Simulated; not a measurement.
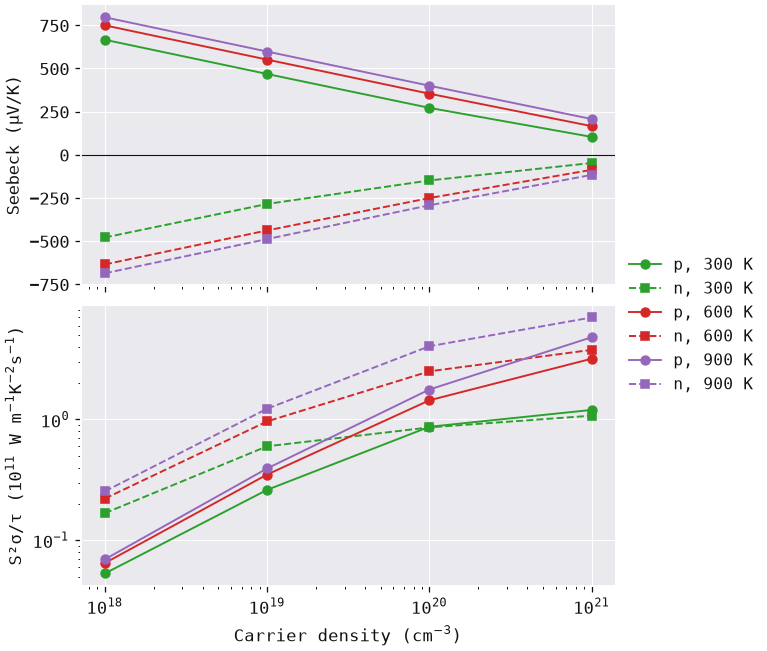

Seebeck coefficient and power factor over the relaxation time against doping (rigid bands, constant relaxation time, mean of three directions).

System: Ta2O5, space group P2/m (No. 10), 7 atoms in the cell.

Level of theory: DFT LDA, scalar-relativistic, plane waves, PAW, no spin polarisation, 8×8×4 k mesh, 420 eV cutoff, Gaussian smearing of 0.02 eV.

What are the Seebeck coefficients at 300 K and 10¹⁹ cm⁻³, and what do they say about the bands?

Answer. At 300 K and 10¹⁹ cm⁻³ the Seebeck coefficient is 468 μV/K for holes and −285 μV/K for electrons; the larger size for holes shows the larger density-of-states mass of the valence band.

How does the Seebeck coefficient move with doping and temperature?

Answer. At 300 K it goes from 666 to 103 μV/K for holes and from −479 to −48 μV/K for electrons between 10¹⁸ cm⁻³ and 10²¹ cm⁻³, so its size falls as carriers are added. At 10¹⁹ cm⁻³ the hole value goes from 468 to 598 μV/K on heating to 900 K.

Which case has the largest power factor over τ?

Answer. The largest power factor over τ is for n type at 10²¹ cm⁻³ and 900 K, about 7 × 10¹¹ W m⁻¹ K⁻² s⁻¹.

The bands are interpolated from a finite k mesh, so the values are approximate.

Cost: the run behind this (7 atoms in its input, 2 SCF iterations) took 35 min of wall time on 4 threads of AMD EPYC (Zen 3), with a peak memory of 2 GiB. Command: `dft run input.yaml --threads 4 --pin off --max-ram 12288MiB --backend cpu --events-out ev --progress --plain --runs-dir out`. The host was shared with other jobs. The program was a development build.
